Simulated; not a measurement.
# LaSb (Fm-3m): heat capacity C_V against temperature, fitted and tested on a withheld row

System: LaSb (Fm-3m), 1 La and 1 Sb in the cell. Cell as run: a = 4.563, b = 4.563, c = 4.563 Å, angles 60.0, 60.0, 60.0°, 2 atoms. From the study “LaSb (Fm-3m): phonons and vibrational spectra”.

Method: DFT PBEsol, scalar-relativistic, plane waves, PAW; PAW set soft_1. Settings shared by all rows: cutoff 420 eV, 12×12×12 k-mesh, 4×4×4 q-mesh, Methfessel-Paxton occupations, smearing width 0.2 eV, PAW set soft 1. The program's warnings: eigensolver not converged. Spin-orbit coupling is left out, which can matter for the heavy elements here. A phonon run warned that its eigensolver left some bands unconverged in a pass. These are harmonic frequencies at zero temperature: anharmonic shifts, linewidths and thermal expansion are left out.

Harmonic thermodynamic functions per atom, from the density of states. Interpolated from a 4×4×4 q mesh.

Computed values, one withheld:

| temperature (K) | heat capacity C_V (J/mol-atom/K) |
| --- | --- |
| 0 | 0.00 |
| 50 | 12.58 |
| 100 | 20.53 |
| 200 | 23.71 |
| 300 | ? |
| 400 | 24.63 |
| 500 | 24.74 |
| 600 | 24.80 |
| 700 | 24.84 |
| 800 | 24.86 |
| 900 | 24.88 |
| 1000 | 24.89 |

Q: Choose a law, fit it, and give the withheld heat capacity C_V (temperature = 300 K).

**Law.** At high temperature the harmonic heat capacity approaches 3R as C_V = 3R (1 − Θ²/20T² + b/T⁴), a parabola in 1/T², with Θ the second-moment Debye temperature. Only rows above 0.85 × 3R are used. In symbols, C_V = c0 + c1 w + c2 w², w = 10⁴/T², with heat capacity C_V in J/mol-atom/K.

**Fit.** Least squares on 8 rows gives c0 = 24.9399, c1 = -4.9887 and c2 = 0.27702.

| temperature (K) | w | computed | fit | computed − fit |
| --- | --- | --- | --- | --- |
| 200 | 0.25 | 23.71 | 23.710 | 0.000 |
| 400 | 0.0625 | 24.63 | 24.629 | 0.001 |
| 500 | 0.04 | 24.74 | 24.741 | -0.001 |
| 600 | 0.027778 | 24.80 | 24.802 | -0.002 |
| 700 | 0.020408 | 24.84 | 24.838 | 0.002 |
| 800 | 0.015625 | 24.86 | 24.862 | -0.002 |
| 900 | 0.012346 | 24.88 | 24.878 | 0.002 |
| 1000 | 0.01 | 24.89 | 24.890 | 0.000 |

The intercept, 24.94, stands against 3R = 24.94 J/(mol K). From the linear term, Θ = √(−20 × 10⁴ c1 / c0) = 200 K.

**Prediction.** At temperature = 300 K, w = 0.11111, so the law predicts 24.389 J/mol-atom/K. The computed value is 24.38 J/mol-atom/K, 0.009 below the prediction (under 0.1 % of it). The row lies between fitted rows, so this is an interpolation. The miss is 6.9 times the rms residual of the fit, 0.001.

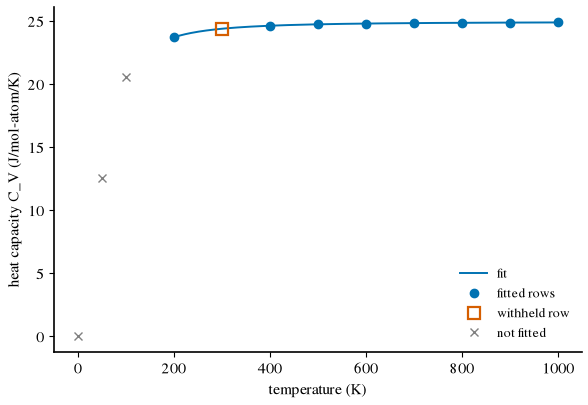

The rows, the fitted law and the withheld row.

The run (DFPT phonons, PBEsol, LaSb, 2 atoms, k-mesh 12×12×12, cutoff 420 eV, q-mesh 4×4×4) took 5.1 min on 4 threads of Intel Xeon Platinum 8488C (Sapphire Rapids), shared host.

[Hosts, paths, dates, database ids (printed as entryN), source tags and the programs' standing remarks are cut or masked in the printed files.]
